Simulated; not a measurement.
# Cd (Cadmium): response to strain, displacements and fields

Aim: for Cd (Cadmium), relax the cell, tighten the relaxation for response calculations, get the zone-centre modes and compute the elastic constants.

Method: DFT LDA, scalar-relativistic, plane waves, PAW.

## Step 1: The structure to begin with

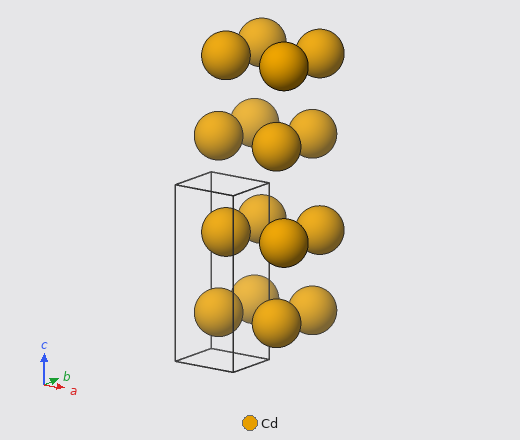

Start, viewed slightly off an axis; cadmium amber. 2×2×2 cells are drawn.

Structure file:

```
Cd
1.0
     2.97887    0.00000    0.00000
    -1.48944    2.57978    0.00000
     0.00000    0.00000    5.61765
Cd
2
Direct
  0.33333 0.66667 0.25000
  0.66667 0.33333 0.75000
```

The structure comes from the Crystallography Open Database.

## Step 2: Probe: one point at the start

The input, input.yaml:

```yaml
crystal:
  lattice:
    - [2.97887, 0.0, 0.0]
    - [-1.489435, 2.5797770946, 0.0]
    - [0.0, 0.0, 5.61765]
  atoms:
    - { symbol: Cd, position: [0.3333333333, 0.6666666667, 0.25] }
    - { symbol: Cd, position: [0.6666666667, 0.3333333333, 0.75] }
basis:
  ecutwfc: 420
kpoints:
  mp_grid: { grid: [9, 9, 4] }
hamiltonian:
  xc: lda
scf:
  occupations: { method: gaussian, width: 0.1 }
output:
  forces: true
  stress: true
  eigenvalues: true
```

The run is started by

```
> dft run input.yaml --threads 1 --pin off --max-ram 2560MiB --backend cpu --events-out ev --progress --plain --runs-dir out
```

What it wrote (excerpt; [...] marks lines left out):

```text
[...]
SCF converged after 6 iterations
Free energy (F): -16235.694719 eV
[...]
E sigma→0 (E₀):  -16235.691391 eV
Entropy (-TS):   -0.006656 eV (-3.328 meV/atom)
Fermi energy:    14.509042 eV
[...]
--- Forces (eV/Å), atoms counted from 1 ---
  atom   1  Cd     0.00000000     0.00000000     0.00000000
  atom   2  Cd    -0.00000000    -0.00000000    -0.00000000
[...]
--- Stress (GPa, compression-positive) ---
       -4.714474       0.000000       0.000000
       -0.000000      -4.714474       0.000000
        0.000000       0.000000      -1.886994
  P = ⅓ Tr σ = -3.7720 GPa (-37.720 kbar)
--- Band table (eV; the first three rows and the last of 36) ---
  k-point 0: bands = ["-88.5156", "-88.5144", "-49.6534", "-49.6337", "-49.6163", "-49.6163", "-49.6142", "-49.6142", "4.4765", "4.7442", "5.1267", "5.1267", "5.1783", "5.1783", "5.4102", "5.6611", "5.6611", "5.9177", "5.9177", "11.2183", "11.2739", "24.5888", "28.1330", "28.8652"]
[...]
```

It took 1.6 s on 1 thread of Arm Neoverse V1, shared host; peak memory 0.28 GiB.

The probe gives pressure -3.8 GPa, largest force 0.00 eV/Å, gap on this mesh none (metal). The gap decides the next run's mesh: 18×18×8 points.

## Step 3: Relaxing cell and atoms

input.yaml: that of step 2 with these lines changed.

```diff
@@ -11,3 +11,3 @@
 kpoints:
-  mp_grid: { grid: [9, 9, 4] }
+  mp_grid: { grid: [18, 18, 8] }
 hamiltonian:
@@ -20 +20,10 @@
   eigenvalues: true
+  write_density: true
+  write_potential: true
+  elf: true
+  volumetric_format: npy
+relax:
+  adjacent_minimum: "off"
+  f_tol: 0.005
+  max_steps: 80
+  cell: { stress_tol: 0.05 }
```

The run is started by

```
> dft run input.yaml --threads 1 --pin off --max-ram 2560MiB --backend cpu --events-out ev --progress --plain --runs-dir out
```

What it wrote:

```text
Warning: RAYON_NUM_THREADS=1 ignored (pool sized by the plan → 1); use --threads N
Engine: dft, aarch64-unknown-linux-gnu
Pseudopotentials: kind: paw
Pseudopotential: Cd, paw, valence charge 20, recommended cutoff 420 eV (normal), Cd.paw
Functional definition: SPW92
  exchange = slater_x
  correlation = pw_c
Crystal: 2 atoms, lattice volume = 43.171 Å³
Basis set: ecut = 420 eV, 835 PW (Γ)
Bands: 24, of which v1, the nominal top of the filled ones, is band 20 counted from 1 (19 counted from 0)
Symmetry: 24 space group operations
Space group: P63/mmc (ITA 194), of the structure as read, at distance tolerance 3.5e-5 Å
k-points: 185 of 2592
Non-local potential: Cd, projectors of the file, l = 0: 3, l = 1: 2, l = 2: 2, l = 3: 1
PAW form: soft (Blöchl's): semilocal exchange-correlation on the pseudo side does not see the compensation charge
PAW frozen core: Cd, regenerated for the run's functional, and the local potential with it (the file was generated under x = pbe(κ = 0.804, μ = 0.2195149727645171), c = pbe(β = 0.06672455060314922))
PAW one-centre angular grid: Cd, 590 points (default); XC on 64 Gauss nodes
Initial density: superposition of atomic densities (neutral atoms: chi_scale 0, normalization atom), corrected by the library's trained network
Initial wavefunctions: pseudopotential atomic-orbital guess
Functional: x = slater, c = lda
SCF iter   1: F=—  HF=-16235.737781 eV  |F-HF|=—  |Δ(HF+E_count)|=         —  Δρ=9.84e-3  dr2=2.99e-2  ethr=1.77e-3  ⟨swp⟩=5.6  Hψ=16992  notcnv=0
preconditioner: auto → Kerker (q_TF=auto, 2.694 Å⁻¹)  [metal: Δε(μ)=0.075 eV  Ē_g=13.082 eV  σ=0.100 eV  W_gap=0.40  n_scr=22 (ndim 8)  ℏωp=27.7 eV  f_vac=0.000  D(μ)=0.59/eV (n_scr^D=2)]
SCF iter   2: F=—  HF=-16235.728791 eV  |F-HF|=—  |Δ(HF+E_count)|=   8.99e-3  Δρ=3.13e-3  dr2=2.70e-3  ethr=7.48e-5  ⟨swp⟩=2.6  Hψ=9127  notcnv=0
SCF iter   3: F=—  HF=-16235.727990 eV  |F-HF|=—  |Δ(HF+E_count)|=   8.01e-4  Δρ=1.01e-3  dr2=1.61e-4  ethr=6.74e-6  ⟨swp⟩=2.0  Hψ=6256  notcnv=0
SCF iter   4: F=—  HF=-16235.727973 eV  |F-HF|=—  |Δ(HF+E_count)|=   1.68e-5  Δρ=1.04e-4  dr2=4.86e-6  ethr=4.03e-7  ⟨swp⟩=2.3  Hψ=7304  notcnv=0
SCF iter   5: F=—  HF=-16235.727972 eV  |F-HF|=—  |Δ(HF+E_count)|=   1.13e-6  Δρ=2.68e-5  dr2=3.98e-7  ethr=1.21e-8  ⟨swp⟩=2.7  Hψ=6701  notcnv=0
SCF iter   6: F=-16235.727972 eV  HF=-16235.727972 eV  |F-HF|=2.26e-9  |Δ(HF+E_count)|=   6.79e-8  Δρ=5.09e-6  dr2=6.77e-9  ethr=2.50e-10  ⟨swp⟩=7.5  Hψ=23625  notcnv=0
SCF 1 converged in 6 iterations: F = -16235.727972 eV  dr2 = 6.77e-9
relax step   1: F+E_penalty+E_count = -16235.72797208 eV  Δ(F+E_penalty+E_count) = +0.000e0 eV  max|allowed force component| = 2.429e-17 eV/Å  Δτ_max = 0.0000 Å  P = -4.378 GPa  Ω = 43.171 Å³  (6 SCF iters, dr2 threshold 1.00e-7 eV, accepted)
Crystal: 2 atoms, lattice volume = 39.061 Å³
Basis set: ecut = 420 eV, 775 PW (Γ)
Initial density: handed on by an earlier stage of this run
Initial wavefunctions: those handed on with the density
iter 1 solved again at ethr=3.92e-5 eV; its pass at ethr=3.10e-3 eV (dr2=1.57e-2 eV) is discarded
SCF iter   1: F=—  HF=-16235.774647 eV  |F-HF|=—  |Δ(HF+E_count)|=         —  Δρ=6.31e-3  dr2=1.66e-2  ethr=3.92e-5  ⟨swp⟩=1.0  Hψ=21810  notcnv=0
preconditioner: auto → Kerker (q_TF=auto, 2.739 Å⁻¹)  [metal: Δε(μ)=0.023 eV  Ē_g=13.762 eV  σ=0.100 eV  W_gap=0.13  n_scr=10 (ndim 8)  ℏωp=29.1 eV  f_vac=0.000  D(μ)=0.43/eV (n_scr^D=2)]
SCF iter   2: F=—  HF=-16235.770061 eV  |F-HF|=—  |Δ(HF+E_count)|=   4.59e-3  Δρ=2.75e-3  dr2=3.38e-3  ethr=3.92e-5  ⟨swp⟩=2.7  Hψ=6541  notcnv=0
SCF iter   3: F=—  HF=-16235.768830 eV  |F-HF|=—  |Δ(HF+E_count)|=   1.23e-3  Δρ=9.20e-4  dr2=2.91e-4  ethr=8.45e-6  ⟨swp⟩=2.1  Hψ=5743  notcnv=0
SCF iter   4: F=—  HF=-16235.768768 eV  |F-HF|=—  |Δ(HF+E_count)|=   6.12e-5  Δρ=2.36e-4  dr2=1.10e-5  ethr=7.28e-7  ⟨swp⟩=2.0  Hψ=6142  notcnv=0
SCF iter   5: F=—  HF=-16235.768772 eV  |F-HF|=—  |Δ(HF+E_count)|=   3.06e-6  Δρ=3.65e-5  dr2=4.19e-7  ethr=2.74e-8  ⟨swp⟩=2.6  Hψ=8445  notcnv=0
SCF iter   6: F=-16235.768772 eV  HF=-16235.768772 eV  |F-HF|=2.66e-10  |Δ(HF+E_count)|=   1.98e-8  Δρ=7.03e-6  dr2=1.77e-8  ethr=5.00e-10  ⟨swp⟩=8.2  Hψ=27100  notcnv=0
SCF 2 converged in 6 iterations: F = -16235.768772 eV  dr2 = 1.77e-8
relax step   2: F+E_penalty+E_count = -16235.76877154 eV  Δ(F+E_penalty+E_count) = -4.080e-2 eV  max|allowed force component| = 2.174e-16 eV/Å  Δτ_max = 0.0000 Å  P = +2.134 GPa  Ω = 39.061 Å³  energy of the carried Pulay correction = +7.070e-4 eV  (6 SCF iters, dr2 threshold 2.00e-7 eV, accepted)
Crystal: 2 atoms, lattice volume = 40.330 Å³
Basis set: ecut = 420 eV, 787 PW (Γ)
iter 1 solved again at ethr=4.31e-6 eV; its pass at ethr=3.10e-3 eV (dr2=1.73e-3 eV) is discarded
SCF iter   1: F=—  HF=-16235.775727 eV  |F-HF|=—  |Δ(HF+E_count)|=         —  Δρ=2.04e-3  dr2=1.84e-3  ethr=4.31e-6  ⟨swp⟩=1.0  Hψ=22193  notcnv=0
preconditioner: auto → Kerker (q_TF=auto, 2.725 Å⁻¹)  [metal: Δε(μ)=0.034 eV  Ē_g=13.656 eV  σ=0.100 eV  W_gap=0.19  n_scr=10 (ndim 8)  ℏωp=28.6 eV  f_vac=0.000  D(μ)=0.45/eV (n_scr^D=2)]
SCF iter   2: F=—  HF=-16235.775223 eV  |F-HF|=—  |Δ(HF+E_count)|=   5.04e-4  Δρ=8.95e-4  dr2=3.82e-4  ethr=4.31e-6  ⟨swp⟩=2.8  Hψ=6581  notcnv=0
SCF iter   3: F=—  HF=-16235.775087 eV  |F-HF|=—  |Δ(HF+E_count)|=   1.37e-4  Δρ=3.04e-4  dr2=3.27e-5  ethr=9.54e-7  ⟨swp⟩=2.1  Hψ=5773  notcnv=0
SCF iter   4: F=—  HF=-16235.775076 eV  |F-HF|=—  |Δ(HF+E_count)|=   1.10e-5  Δρ=7.22e-5  dr2=1.07e-6  ethr=8.18e-8  ⟨swp⟩=2.1  Hψ=6168  notcnv=0
SCF iter   5: F=-16235.775076 eV  HF=-16235.775076 eV  |F-HF|=7.06e-9  |Δ(HF+E_count)|=   4.12e-8  Δρ=1.14e-5  dr2=4.41e-8  ethr=5.00e-10  ⟨swp⟩=8.2  Hψ=27590  notcnv=0
SCF 3 converged in 5 iterations: F = -16235.775076 eV  dr2 = 4.41e-8
relax step   3: F+E_penalty+E_count = -16235.77507567 eV  Δ(F+E_penalty+E_count) = -6.304e-3 eV  max|allowed force component| = 2.128e-16 eV/Å  Δτ_max = 0.0000 Å  P = -0.394 GPa  Ω = 40.330 Å³  energy of the carried Pulay correction = +4.819e-4 eV  (5 SCF iters, dr2 threshold 2.00e-7 eV, accepted)
Crystal: 2 atoms, lattice volume = 40.150 Å³
iter 1 solved again at ethr=4.13e-8 eV; its pass at ethr=3.10e-3 eV (dr2=1.65e-5 eV) is discarded
SCF iter   1: F=—  HF=-16235.775486 eV  |F-HF|=—  |Δ(HF+E_count)|=         —  Δρ=3.25e-4  dr2=4.37e-5  ethr=4.13e-8  ⟨swp⟩=2.5  Hψ=21452  notcnv=0
eigensolver tolerance schedule calibrated: the retry pair's looser diagonalisation under-reported the residual by θ = 0.62 (0.13/decade); ethr = c·dr2/N_el runs at the constant in force after the calibration composes with the one it found (an armed cap, an earlier calibration), c = 6.1e-2
preconditioner: auto → Kerker (q_TF=auto, 2.727 Å⁻¹)  [metal: Δε(μ)=0.011 eV  Ē_g=13.659 eV  σ=0.100 eV  W_gap=0.06  n_scr=10 (ndim 8)  ℏωp=28.7 eV  f_vac=0.000  D(μ)=0.43/eV (n_scr^D=2)]
SCF iter   2: F=—  HF=-16235.775474 eV  |F-HF|=—  |Δ(HF+E_count)|=   1.16e-5  Δρ=1.48e-4  dr2=9.47e-6  ethr=4.13e-8  ⟨swp⟩=2.0  Hψ=6488  notcnv=0
SCF iter   3: F=—  HF=-16235.775471 eV  |F-HF|=—  |Δ(HF+E_count)|=   3.17e-6  Δρ=4.99e-5  dr2=9.78e-7  ethr=1.45e-8  ⟨swp⟩=2.0  Hψ=5923  notcnv=0
SCF iter   4: F=-16235.775471 eV  HF=-16235.775471 eV  |F-HF|=2.47e-8  |Δ(HF+E_count)|=   2.21e-7  Δρ=1.22e-5  dr2=5.01e-8  ethr=3.07e-10  ⟨swp⟩=8.3  Hψ=27363  notcnv=0
SCF 4 converged in 4 iterations: F = -16235.775471 eV  dr2 = 5.01e-8
relax step   4: F+E_penalty+E_count = -16235.77547075 eV  Δ(F+E_penalty+E_count) = -3.951e-4 eV  max|allowed force component| = 1.827e-16 eV/Å  Δτ_max = 0.0000 Å  P = -0.024 GPa  Ω = 40.150 Å³  energy of the carried Pulay correction = +5.141e-4 eV  (4 SCF iters, dr2 threshold 2.00e-7 eV, accepted)
Crystal: 2 atoms, lattice volume = 40.220 Å³
iter 1 solved again at ethr=7.68e-8 eV; its pass at ethr=3.10e-3 eV (dr2=3.07e-5 eV) is discarded
SCF iter   1: F=—  HF=-16235.775607 eV  |F-HF|=—  |Δ(HF+E_count)|=         —  Δρ=2.37e-4  dr2=2.79e-5  ethr=7.68e-8  ⟨swp⟩=2.6  Hψ=24365  notcnv=0
preconditioner: auto → Kerker (q_TF=auto, 2.726 Å⁻¹)  [metal: Δε(μ)=0.040 eV  Ē_g=13.663 eV  σ=0.100 eV  W_gap=0.22  n_scr=10 (ndim 8)  ℏωp=28.7 eV  f_vac=0.000  D(μ)=0.38/eV (n_scr^D=2)]
SCF iter   2: F=—  HF=-16235.775603 eV  |F-HF|=—  |Δ(HF+E_count)|=   3.68e-6  Δρ=1.67e-4  dr2=1.48e-5  ethr=6.99e-8  ⟨swp⟩=1.0  Hψ=4440  notcnv=0
SCF iter   3: F=—  HF=-16235.775599 eV  |F-HF|=—  |Δ(HF+E_count)|=   4.20e-6  Δρ=3.26e-5  dr2=6.97e-7  ethr=3.69e-8  ⟨swp⟩=1.6  Hψ=4601  notcnv=0
SCF iter   4: F=-16235.775599 eV  HF=-16235.775599 eV  |F-HF|=1.17e-9  |Δ(HF+E_count)|=   2.04e-7  Δρ=4.23e-6  dr2=3.02e-9  ethr=1.17e-10  ⟨swp⟩=5.3  Hψ=25159  notcnv=0
SCF 5 converged in 4 iterations: F = -16235.775599 eV  dr2 = 3.02e-9
relax step   5: F+E_penalty+E_count = -16235.77559895 eV  Δ(F+E_penalty+E_count) = -1.282e-4 eV  max|allowed force component| = 9.252e-18 eV/Å  Δτ_max = 0.0000 Å  P = +0.009 GPa  Ω = 40.220 Å³  energy of the carried Pulay correction = +5.047e-4 eV  (4 SCF iters, dr2 threshold 4.67e-8 eV, accepted)
Initial wavefunctions: pseudopotential atomic-orbital guess (no wavefunctions were taken with the density)
iter 1 solved again at ethr=3.46e-9 eV; its pass at ethr=3.10e-3 eV (dr2=1.39e-6 eV) is discarded
SCF iter   1: F=—  HF=-16235.775019 eV  |F-HF|=—  |Δ(HF+E_count)|=         —  Δρ=1.32e-4  dr2=1.13e-6  ethr=3.46e-9  ⟨swp⟩=3.5  Hψ=29242  notcnv=0
preconditioner: auto → Kerker (q_TF=auto, 2.726 Å⁻¹)  [metal: Δε(μ)=0.041 eV  Ē_g=13.663 eV  σ=0.100 eV  W_gap=0.23  n_scr=10 (ndim 8)  ℏωp=28.7 eV  f_vac=0.000  D(μ)=0.38/eV (n_scr^D=2)]
SCF iter   2: F=—  HF=-16235.775019 eV  |F-HF|=—  |Δ(HF+E_count)|=   4.55e-7  Δρ=6.38e-5  dr2=3.00e-7  ethr=2.82e-9  ⟨swp⟩=2.0  Hψ=7170  notcnv=0
SCF iter   3: F=—  HF=-16235.775019 eV  |F-HF|=—  |Δ(HF+E_count)|=   3.31e-8  Δρ=1.61e-5  dr2=2.84e-8  ethr=7.51e-10  ⟨swp⟩=1.0  Hψ=4440  notcnv=0
SCF iter   4: F=—  HF=-16235.775019 eV  |F-HF|=—  |Δ(HF+E_count)|=   6.65e-9  Δρ=1.61e-6  dr2=4.24e-10  ethr=7.11e-11  ⟨swp⟩=2.2  Hψ=5742  notcnv=0
SCF iter   5: F=-16235.775019 eV  HF=-16235.775019 eV  |F-HF|=9.09e-12  |Δ(HF+E_count)|=  2.60e-10  Δρ=1.72e-7  dr2=1.62e-11  ethr=1.00e-12  ⟨swp⟩=3.5  Hψ=20398  notcnv=0
SCF 6 converged in 5 iterations: F = -16235.775019 eV  dr2 = 1.62e-11
relax step   6: F+E_penalty+E_count = -16235.77501887 eV  Δ(F+E_penalty+E_count) = +5.801e-4 eV  max|allowed force component| = 9.252e-18 eV/Å  Δτ_max = 0.0000 Å  P = +0.013 GPa  Ω = 40.220 Å³  stress off target by 2.73e-2 GPa  SCF on the basis re-selected at this cell (its energy is not comparable with the rows above)  (5 SCF iters)
basis re-selected at this cell: Δ(F+E_penalty+E_count) = +5.801e-4 eV, ΔP = +0.005 GPa vs the last step (what re-selecting the basis moved, of the pressure what is left beyond the Pulay correction that the steps carried, after the strain that the cell walked since its last selection, with what the two solves' SCF thresholds leave and, on support functions, any second-order correction that the steps lacked; it is no measure of the basis error at this ecutwfc). This SCF's stress stands 2.73e-2 GPa from its target on what of the cell is left free (relax.cell.stress_tol is 5.00e-2 GPa) and its largest allowed force component is 9.25e-18 eV/Å (relax.f_tol is 5.00e-3 eV/Å): within both
SCF converged after 5 iterations
Free energy (F): -16235.775019 eV
Harris-Foulkes:  -16235.775019 eV  (|F-HF|=9.09e-12)
Internal energy: -16235.773129 eV  (E = F + TS)
E sigma→0 (E₀):  -16235.774074 eV
Entropy (-TS):   -0.001890 eV (-0.945 meV/atom)
Fermi energy:    15.754774 eV
--- Per-component energies (eV) ---
  E_band       = -751.725373
  E_kinetic    = 1011.678121
  E_local      = -5662.702160  (includes V_loc(G=0)·N_el)
  E_nonlocal   = 78.530387
  E_hartree    = 2672.008538
  E_xc         = -353.030220
  E_vxc        = -445.379952  (∫ρ·V_xc dr)
  E_paw        = -7891.685515  (= ΣΔE_a)
  E_vpaw       = -1077.869126  (= ΣTr[D̂ρ^β])
  E_aug_tail   = 0.000021  (compensation charges beyond the density's cutoff)
  E_ewald      = -6092.105438
  E_core_change = 1.533138  (= ΣΔE_core)
  E_smearing   = -0.001890  (= −TS)
  E_closure    = -0.000000  (closes the sum)
  Σ components = -16235.775019   (vs F -16235.775019, Δ=0.00e0)
--- Forces (eV/Å), atoms counted from 1 ---
  atom   1  Cd     0.00000000     0.00000000     0.00000000
  atom   2  Cd    -0.00000000     0.00000000    -0.00000000
  max |Σ_I F_I| component: 1.85e-17 eV/Å
--- Stress (GPa, compression-positive) ---
        0.027285       0.000000       0.000000
        0.000000       0.027285       0.000000
        0.000000       0.000000      -0.014129
  P = ⅓ Tr σ = 0.0135 GPa (0.135 kbar)
--- Band table (eV; the first three rows and the last of 185) ---
  k-point 0: bands = ["-87.2948", "-87.2932", "-48.4318", "-48.4062", "-48.3860", "-48.3860", "-48.3834", "-48.3834", "5.4906", "5.7487", "6.2862", "6.2862", "6.3429", "6.3429", "6.3454", "6.9401", "6.9401", "7.2169", "7.2169", "12.2709", "12.5011", "25.9661", "29.8010", "30.9899"]
  k-point 1: bands = ["-87.2947", "-87.2933", "-48.4308", "-48.4072", "-48.3859", "-48.3859", "-48.3835", "-48.3835", "5.5010", "5.7425", "6.2857", "6.2857", "6.3386", "6.3386", "6.4388", "6.9534", "6.9534", "7.2087", "7.2087", "10.9999", "13.9271", "25.0843", "29.8137", "30.8832"]
  k-point 2: bands = ["-87.2945", "-87.2934", "-48.4281", "-48.4100", "-48.3856", "-48.3856", "-48.3838", "-48.3838", "5.5309", "5.7195", "6.2857", "6.2857", "6.3272", "6.3272", "6.7245", "6.9898", "6.9898", "7.1843", "7.1843", "9.7855", "15.6046", "23.2978", "29.8332", "30.6160"]
  k-point 184: bands = ["-87.2867", "-87.2867", "-48.4396", "-48.4396", "-48.4384", "-48.4384", "-48.4085", "-48.4085", "6.0935", "6.0935", "6.2798", "6.2798", "6.5002", "6.5002", "6.6381", "6.6381", "7.1810", "7.1810", "16.8102", "16.8102", "17.4369", "17.4369", "17.6676", "17.6676"]
--- Relaxed structure (5 steps of the walk, 5 accepted, 1 SCFs on fresh bases) ---
  F+E_penalty+E_count = -16235.77501887 eV   max|allowed force component| = 9.252e-18 eV/Å   (the final SCF, on the basis selected at the relaxed cell)
  cell:  # Å, volume = 40.2198 Å³
    - [2.89551462102758, -3.488895423379796e-33, -2.6166715675348472e-33]
    - [-1.44775731051379, 2.5075892188391555, -2.0011691388306942e-18]
    - [-4.934604407470119e-33, -4.357689598975895e-18, 5.539340815634394]
  atoms:
    - { symbol: Cd, position: [0.3333333333333333, 0.6666666666666666, 0.24999999999999997] }
    - { symbol: Cd, position: [0.6666666666666666, 0.3333333333333333, 0.75] }
```

It took 52 s on 1 thread of Arm Neoverse V1, shared host; peak memory 0.41 GiB.

Step by step:

```
step  E - E(step 1) (eV/cell)  largest force component (eV/Å)  pressure (GPa)  volume (Å³)
   1                   0.0000                          0.0000           -4.38        43.17
   2                  -0.0408                          0.0000            2.13        39.06
   3                  -0.0471                          0.0000           -0.39        40.33
   4                  -0.0475                          0.0000           -0.02        40.15
   5                  -0.0476                          0.0000            0.01        40.22
   6                  -0.0470                          0.0000            0.01        40.22
```

Step 1 is the start. Step 6 repeats the geometry before it on a plane-wave basis chosen anew for that cell, so its energy need not be comparable with the rows above.

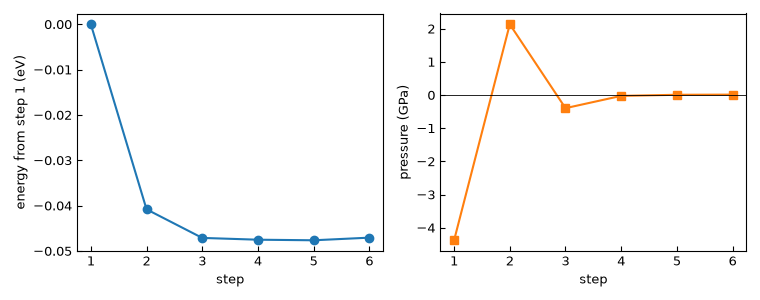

Energy and pressure along the relaxation.

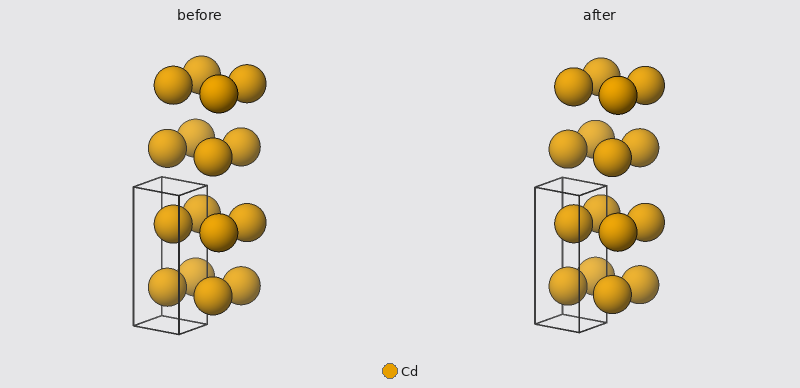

The structure before (left) and after (right) the relaxation, drawn at the same scale.

|  | before | after | change |
| --- | --- | --- | --- |
| a (Å) | 2.979 | 2.896 | -2.8 % |
| b (Å) | 2.979 | 2.896 | -2.8 % |
| c (Å) | 5.618 | 5.539 | -1.4 % |
| volume (Å³/atom) | 21.59 | 20.11 | -6.8 % |
| shortest distance (Å) | 2.979 | 2.896 | -2.8 % |
| space group (0.01 Å) | P6_3/mmc | P6_3/mmc | same |

The run keeps the 24 symmetry operations of the start, so it could not have lowered the symmetry.

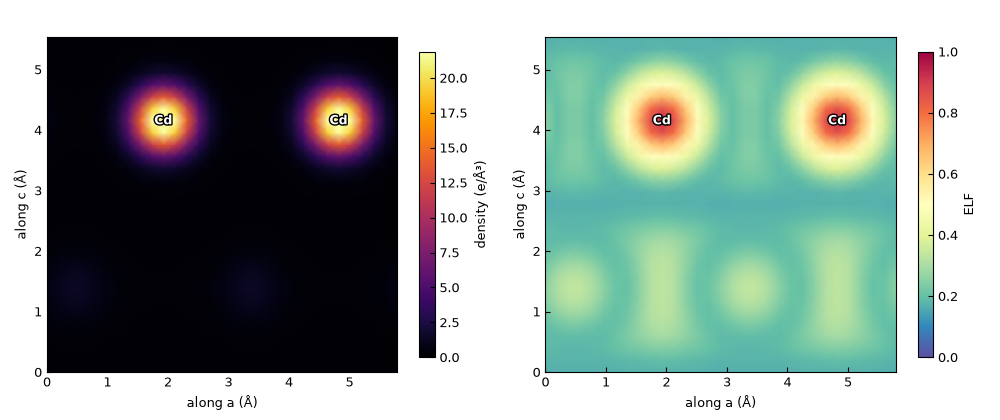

Density (left) and ELF (right) in a lattice plane of the grid's cell (edges 2.90 and 5.54 Å, at 0.333 of the third edge), which holds Cd. Only atoms in the plane are labelled; the density scale stops at 21.88 e/Å³. Both are smooth fields of the valence electrons: close to the nuclei they are not physical.

(Continued in part 2 of 4.)
